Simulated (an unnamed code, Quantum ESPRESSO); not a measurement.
# BeS (F-43m): what a setting does to the phonons, part 4 of 5

Aim: how the phonons of BeS (F-43m) move with one setting.

Quantum ESPRESSO 7.5; DFT LDA, scalar-relativistic, plane waves, PseudoDojo norm-conserving pseudopotentials.

So far. Step 12 (Linear response at Γ, alpha_mix 0.9): The highest optical mode without the LO-TO term lies at 593.6 cm⁻¹, +0.0 from the run before; 21 response iterations. The relaxed cell has a = 4.796 Å (conventional setting).

The database entry behind the starting cell differs from later determinations by our own check (0.1 to 0.3 % short, probably kX units), so it need not match the best structure at ambient conditions.

## (20) Self-consistent run for the response, k mesh 6×6×6

Contents of scf.in:

```
 &control
    calculation='scf',
    prefix='x',
    outdir='./tmp',
    pseudo_dir='./pseudo',
    tprnfor=.true.,
    tstress=.true.,
 /
 &system
    ibrav=0,
    nat=2,
    ntyp=2,
    ecutwfc=88.0,
    occupations='fixed',
    nbnd=7,
 /
 &electrons
    conv_thr=1.0d-12,
    mixing_beta=0.7,
    electron_maxstep=100,
 /
ATOMIC_SPECIES
 Be      9.0122  Be.upf
 S      32.0600  S.upf
CELL_PARAMETERS angstrom
    -2.397874952    0.000000000    2.397874952
     0.000000000    2.397874952    2.397874952
    -2.397874952    2.397874952    0.000000000
ATOMIC_POSITIONS crystal
 Be     0.000000000   0.000000000   0.000000000
 S      0.250000000   0.250000000   0.250000000
K_POINTS automatic
 6 6 6 0 0 0
```

The run is started by

```
$ OMP_NUM_THREADS=1 mpirun -n 4 pw.x -nk 4 -in scf.in > scf.out
```

What it wrote:

```text
[banners, grids, parts of the stress and lines that vanish by symmetry left out]
[banner, memory and clock lines left out]
Program PWSCF v.7.5

[...]
kinetic-energy cutoff     =      88.0000  Ry
     charge density cutoff     =     352.0000  Ry
     scf convergence threshold =      1.0E-12
[...]
Exchange-correlation= SLA  PW   NOGX NOGC
                           (   1   4   0   0   0   0   0)
[...]
24 Sym. Ops. (no inversion) found
[...]
number of k points=    16
[...]
End of self-consistent calculation
[...]
highest occupied, lowest unoccupied level (ev):     5.7583    8.5873
!    total energy              =     -49.94223133 Ry
[...]
convergence has been achieved in  10 iterations
[...]
atom    1 type  1   force =     0.00000000    0.00000000   -0.00000000
     atom    2 type  2   force =    -0.00000000    0.00000000   -0.00000000
     Total force =     0.000000     Total SCF correction =     0.000000
[...]
total   stress  (Ry/bohr**3)                   (kbar)     P=        0.36
[...]
XML data file, charge density, pseudopotentials, collected wavefunctions
```

## (21) Linear response at Γ, k mesh 6×6×6

It starts from a fresh copy of the ground state of step 20.

Contents of ph.in:

```
phonons
 &inputph
    prefix='x',
    outdir='./tmp',
    fildyn='s.dyn',
    tr2_ph=1.0d-18,
    epsil=.true.,
 /
0.000000000 0.000000000 0.000000000
```

The run is started by

```
$ OMP_NUM_THREADS=1 mpirun -n 4 ph.x -nk 4 -in ph.in > ph.out
```

What it wrote:

```text
[banners, grids, parts of the stress and lines that vanish by symmetry left out]
[banner, memory and clock lines left out]
Program PHONON v.7.5

[...]
Exchange-correlation= PW
                           (   1   4   0   0   0   0   0)
[...]
kinetic-energy cut-off    =      88.0000  Ry
     charge density cut-off    =     352.0000  Ry
     convergence threshold     =      1.0E-18
[...]
Exchange-correlation= PW
                           (   1   4   0   0   0   0   0)
[...]
q = (   0.0000000   0.0000000   0.0000000 )
     25 Sym.Ops. (with q -> -q+G )
     G cutoff =  366.1539  (  20827 G-vectors)     FFT grid: ( 40, 40, 40)
     number of k points=    16
[...]
Mode symmetry, T_d (-43m)  point group:
[...]
Dielectric constant
[...]
End of electric fields calculation
          Dielectric constant in cartesian axis
          (       5.617975939       0.000000000       0.000000000 )
[...]
Ey  (        0.00000        1.53685       -0.00000 )
      Ez  (        0.00000       -0.00000        1.53685 )
           atom    2  S     Mean Z*:       -1.60322
      Ex  (       -1.60322       -0.00000       -0.00000 )
      Ey  (       -0.00000       -1.60322       -0.00000 )
      Ez  (       -0.00000       -0.00000       -1.60322 )
          Effective charges Sum: Mean:       -0.06637
[...]
Effective charges (d Force / dE) in cartesian axis with asr applied:
           atom    1  Be    Mean Z*:        1.57003
[...]
atom    2  S     Mean Z*:       -1.57003
[...]
q = (    0.000000000   0.000000000   0.000000000 )
[...]
freq (    1) =       0.062811 [THz] =       2.095152 [cm-1]
     freq (    2) =       0.062811 [THz] =       2.095152 [cm-1]
     freq (    3) =       0.062811 [THz] =       2.095152 [cm-1]
     freq (    4) =      17.800655 [THz] =     593.765922 [cm-1]
     freq (    5) =      17.800655 [THz] =     593.765922 [cm-1]
     freq (    6) =      17.800655 [THz] =     593.765922 [cm-1]
[...]
Mode symmetry, T_d (-43m)  point group:
     freq (   1-   3) =          2.1  [cm-1]   --> T_2  G_15 P_4   I+R
     freq (   4-   6) =        593.8  [cm-1]   --> T_2  G_15 P_4   I+R
```

## (22) Linear response at Γ, k mesh 8×8×8

It starts from a fresh copy of the ground state of step 4.

ph.in is that of step 21.

What it wrote:

```text
[banners, grids, parts of the stress and lines that vanish by symmetry left out]
[banner, memory and clock lines left out]
Program PHONON v.7.5

[...]
Exchange-correlation= PW
                           (   1   4   0   0   0   0   0)
[...]
kinetic-energy cut-off    =      88.0000  Ry
     charge density cut-off    =     352.0000  Ry
     convergence threshold     =      1.0E-18
[...]
Exchange-correlation= PW
                           (   1   4   0   0   0   0   0)
[...]
q = (   0.0000000   0.0000000   0.0000000 )
     25 Sym.Ops. (with q -> -q+G )
     G cutoff =  366.1539  (  20827 G-vectors)     FFT grid: ( 40, 40, 40)
     number of k points=    29
[...]
Mode symmetry, T_d (-43m)  point group:
[...]
Dielectric constant
[...]
End of electric fields calculation
          Dielectric constant in cartesian axis
          (       5.467147296       0.000000000       0.000000000 )
[...]
Ey  (        0.00000        1.53988        0.00000 )
      Ez  (        0.00000        0.00000        1.53988 )
           atom    2  S     Mean Z*:       -1.54892
      Ex  (       -1.54892        0.00000       -0.00000 )
      Ey  (       -0.00000       -1.54892        0.00000 )
      Ez  (        0.00000        0.00000       -1.54892 )
          Effective charges Sum: Mean:       -0.00905
[...]
Effective charges (d Force / dE) in cartesian axis with asr applied:
           atom    1  Be    Mean Z*:        1.54440
[...]
atom    2  S     Mean Z*:       -1.54440
[...]
q = (    0.000000000   0.000000000   0.000000000 )
[...]
freq (    1) =       0.072569 [THz] =       2.420645 [cm-1]
     freq (    2) =       0.072569 [THz] =       2.420645 [cm-1]
     freq (    3) =       0.072569 [THz] =       2.420645 [cm-1]
     freq (    4) =      17.795806 [THz] =     593.604206 [cm-1]
     freq (    5) =      17.795806 [THz] =     593.604206 [cm-1]
     freq (    6) =      17.795806 [THz] =     593.604206 [cm-1]
[...]
Mode symmetry, T_d (-43m)  point group:
     freq (   1-   3) =          2.4  [cm-1]   --> T_2  G_15 P_4   I+R
     freq (   4-   6) =        593.6  [cm-1]   --> T_2  G_15 P_4   I+R
```

The highest optical mode without the LO-TO term lies at 593.6 cm⁻¹, -0.2 from the run before.

## (23) Self-consistent run for the response, k mesh 12×12×12

Edit scf.in of step 20 so:

```diff
@@ -32,2 +32,2 @@
 K_POINTS automatic
- 6 6 6 0 0 0
+ 12 12 12 0 0 0
```

The run is started by

```
$ OMP_NUM_THREADS=1 mpirun -n 4 pw.x -nk 4 -in scf.in > scf.out
```

What it wrote:

```text
[banners, grids, parts of the stress and lines that vanish by symmetry left out]
[banner, memory and clock lines left out]
Program PWSCF v.7.5

[...]
kinetic-energy cutoff     =      88.0000  Ry
     charge density cutoff     =     352.0000  Ry
     scf convergence threshold =      1.0E-12
[...]
Exchange-correlation= SLA  PW   NOGX NOGC
                           (   1   4   0   0   0   0   0)
[...]
24 Sym. Ops. (no inversion) found
[...]
number of k points=    72
[...]
End of self-consistent calculation
[...]
highest occupied, lowest unoccupied level (ev):     5.7561    8.5868
!    total energy              =     -49.94248122 Ry
[...]
convergence has been achieved in   9 iterations
[...]
atom    1 type  1   force =     0.00000000   -0.00000000    0.00000000
     atom    2 type  2   force =    -0.00000000   -0.00000000    0.00000000
     Total force =     0.000000     Total SCF correction =     0.000000
[...]
total   stress  (Ry/bohr**3)                   (kbar)     P=       -0.13
[...]
XML data file, charge density, pseudopotentials, collected wavefunctions
```

## (24) Linear response at Γ, k mesh 12×12×12

It starts from a fresh copy of the ground state of step 23.

ph.in is that of step 22.

The run is started by

```
$ OMP_NUM_THREADS=1 mpirun -n 4 ph.x -nk 4 -in ph.in > ph.out
```

What it wrote:

```text
[banners, grids, parts of the stress and lines that vanish by symmetry left out]
[banner, memory and clock lines left out]
Program PHONON v.7.5

[...]
Exchange-correlation= PW
                           (   1   4   0   0   0   0   0)
[...]
kinetic-energy cut-off    =      88.0000  Ry
     charge density cut-off    =     352.0000  Ry
     convergence threshold     =      1.0E-18
[...]
Exchange-correlation= PW
                           (   1   4   0   0   0   0   0)
[...]
q = (   0.0000000   0.0000000   0.0000000 )
     25 Sym.Ops. (with q -> -q+G )
     G cutoff =  366.1539  (  20827 G-vectors)     FFT grid: ( 40, 40, 40)
     number of k points=    72
[...]
Mode symmetry, T_d (-43m)  point group:
[...]
Dielectric constant
[...]
End of electric fields calculation
          Dielectric constant in cartesian axis
          (       5.437264851       0.000000000      -0.000000000 )
[...]
Ey  (       -0.00000        1.54036        0.00000 )
      Ez  (       -0.00000        0.00000        1.54036 )
           atom    2  S     Mean Z*:       -1.54060
      Ex  (       -1.54060        0.00000        0.00000 )
      Ey  (       -0.00000       -1.54060       -0.00000 )
      Ez  (       -0.00000       -0.00000       -1.54060 )
          Effective charges Sum: Mean:       -0.00024
[...]
Effective charges (d Force / dE) in cartesian axis with asr applied:
           atom    1  Be    Mean Z*:        1.54048
[...]
atom    2  S     Mean Z*:       -1.54048
[...]
q = (    0.000000000   0.000000000   0.000000000 )
[...]
freq (    1) =       0.096213 [THz] =       3.209323 [cm-1]
     freq (    2) =       0.096213 [THz] =       3.209323 [cm-1]
     freq (    3) =       0.096213 [THz] =       3.209323 [cm-1]
     freq (    4) =      17.795477 [THz] =     593.593233 [cm-1]
     freq (    5) =      17.795477 [THz] =     593.593233 [cm-1]
     freq (    6) =      17.795477 [THz] =     593.593233 [cm-1]
[...]
Mode symmetry, T_d (-43m)  point group:
     freq (   1-   3) =          3.2  [cm-1]   --> T_2  G_15 P_4   I+R
     freq (   4-   6) =        593.6  [cm-1]   --> T_2  G_15 P_4   I+R
```

The highest optical mode without the LO-TO term lies at 593.6 cm⁻¹, -0.0 from the run before.

## (25) The series together: k divisions

No sum rule. Series, by row:

| k divisions (longest) | mode 1 (cm⁻¹) | mode 2 (cm⁻¹) | mode 3 (cm⁻¹) | mode 4 (cm⁻¹) | mode 5 (cm⁻¹) | mode 6 (cm⁻¹) | mean ε∞ | pressure (GPa) |
| --- | --- | --- | --- | --- | --- | --- | --- | --- |
| 2 | 2.73 | 2.73 | 2.73 | 598 | 598 | 598 | 12.34 | 11.92 |
| 3 | 2.3 | 2.3 | 2.3 | 596.5 | 596.5 | 596.5 | 7.888 | 2.37 |
| 4 | 2.61 | 2.61 | 2.61 | 594.9 | 594.9 | 594.9 | 6.469 | 0.59 |
| 6 | 2.1 | 2.1 | 2.1 | 593.8 | 593.8 | 593.8 | 5.618 | 0.04 |
| 8 | 2.42 | 2.42 | 2.42 | 593.6 | 593.6 | 593.6 | 5.467 | -0.01 |
| 12 | 3.21 | 3.21 | 3.21 | 593.6 | 593.6 | 593.6 | 5.437 | -0.01 |

Shifts of the modes along the series. Table of frequency less that of the tightest run, optical mode 1 by k divisions:

| k divisions | frequency less that of the tightest run, optical mode 1 (cm⁻¹) |
| --- | --- |
| 2.00 | 4.46 |
| 3.00 | 2.9 |
| 4.00 | 1.27 |
| 6.00 | 0.18 |
| 8.00 | 0.01 |
| 12.00 | 0 |

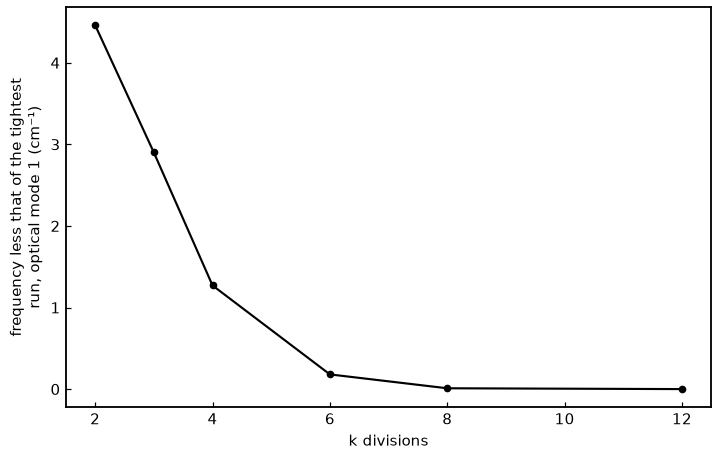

Frequency less that of the tightest run, optical mode 1, plotted against k divisions.

The optical modes lie up to 4.5 cm⁻¹ from the reference run of the series, and 0.01 cm⁻¹ in the run next to it. These are the frequencies of ph.x before the sum rule.

(Part 4 of 5 ends here.)

[Host names and launcher messages were left out of these logs when they were recorded.]

[Logs are printed without paths, hosts, clocks, repeated set-up lines and the standing remarks that a program may print on its own settings, such as how far it seeks lower states.]

[Hosts, paths, dates, database ids (printed as entryN), source tags and the programs' standing remarks are cut or masked in the printed files.]
